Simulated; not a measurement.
**BaMn₂Sb₂: density, localisation and related maps**

```
Ba Sb Mn
1.0
     4.49990    0.00000    0.00000
     0.00000    4.49990    0.00000
     0.00000    0.00000   12.85695
Ba Sb Mn
2 4 4
Direct
  0.00000 0.00000 0.00000
  0.50000 0.50000 0.50000
  0.00000 0.00000 0.36377
  0.50000 0.50000 0.86377
  0.00000 0.00000 0.63623
  0.50000 0.50000 0.13623
  0.50000 0.00000 0.25000
  0.00000 0.50000 0.75000
  0.00000 0.50000 0.25000
  0.50000 0.00000 0.75000
```

Space group I4/mmm; a structure from a database of computed crystals, not necessarily the ambient phase; the SCF solution may not be the lowest one; the program warned that another magnetic order may lie lower; spin-polarised.

These are results of Kohn-Sham DFT of a periodic cell, PBE, built-in PAW, not measurements.

In a PAW calculation such maps are meaningful between the atoms, not at the nuclei.

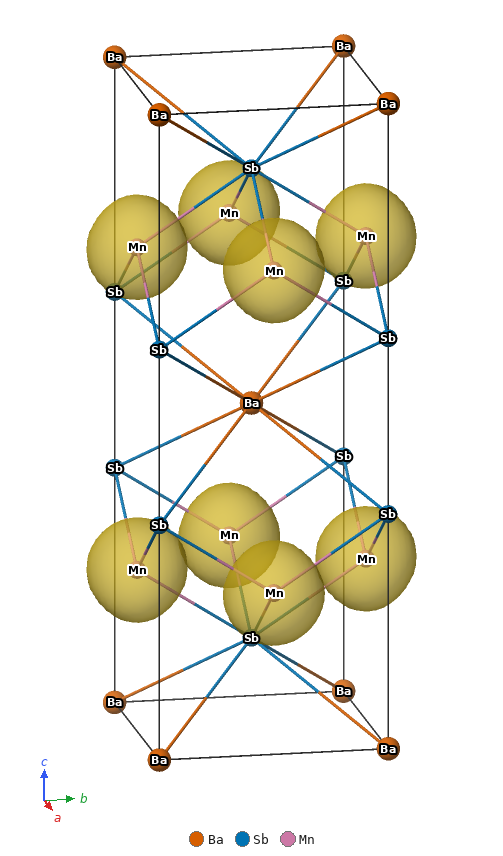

Figure 1. Isosurfaces of the spin density (up minus down) at +0.15 (yellow) and −0.15 e/Å³ (cyan), seen slightly off an axis. Sticks mark near contacts.

Where is the spin, and how is it ordered?

Answer. The spin density sits on Mn: +3.5 μB (×4) in one cell of 10 atoms, with smaller moments on Ba (up to +0.05 μB) and Sb (up to −0.06 μB): parallel moments (a ferromagnetic arrangement) in this solution. The cell of the calculation (5 atoms) carries 7.5 μB of net spin moment. Only one sign reaches the isovalue.

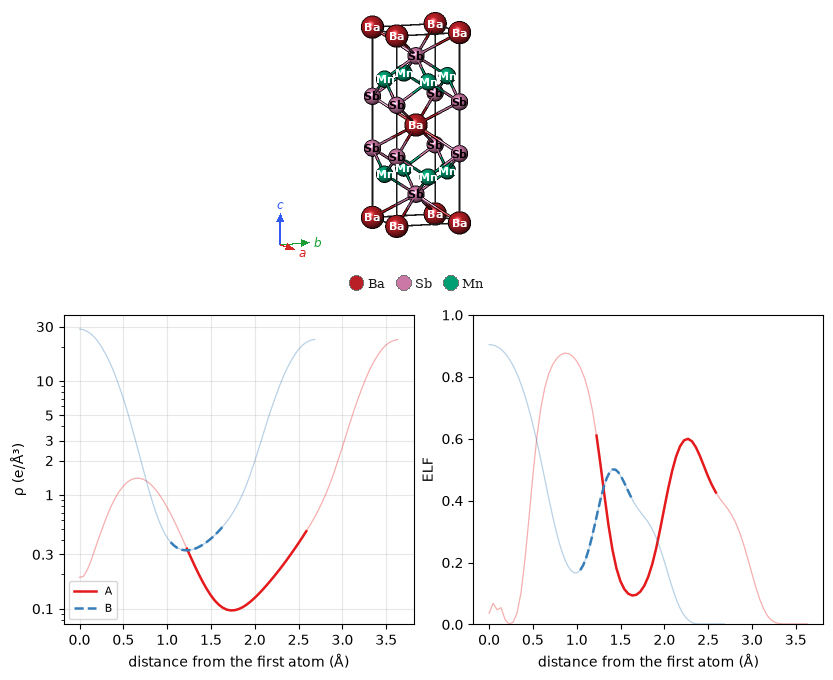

Figure 2. Valence electron density and electron localisation function along straight lines between neighbouring atoms. Thin, pale parts lie inside the atomic spheres. The structure is drawn too.

Which curve belongs to which contact (Ba–Sb and Mn–Sb)? The first atom named is at distance zero.

Answer. Curve A: Ba–Sb (3.63 Å): ρ is about 0.1 e/Å³ halfway; the ELF peaks at about 0.60 in the valence shell of Sb, 1.4 Å from its nucleus, and drops to about 0.10 between the two atoms; no localised pair shows between them. Curve B: Mn–Sb (2.68 Å): ρ is about 0.34 e/Å³ halfway; the ELF reaches about 0.50 near the midpoint.

Run time: the PBE single point behind this (5 atoms in its input) took 47 s (wall time) on 2 threads of Intel Xeon Platinum 8375C (Ice Lake), with a peak memory of 0.93 GiB. The command was `dft run input.yaml --threads 2 --pin off --max-ram 5120MiB --backend cpu --events-out ev --progress --plain --runs-dir out`. The host was shared, so the time is rough. The program was a development build.
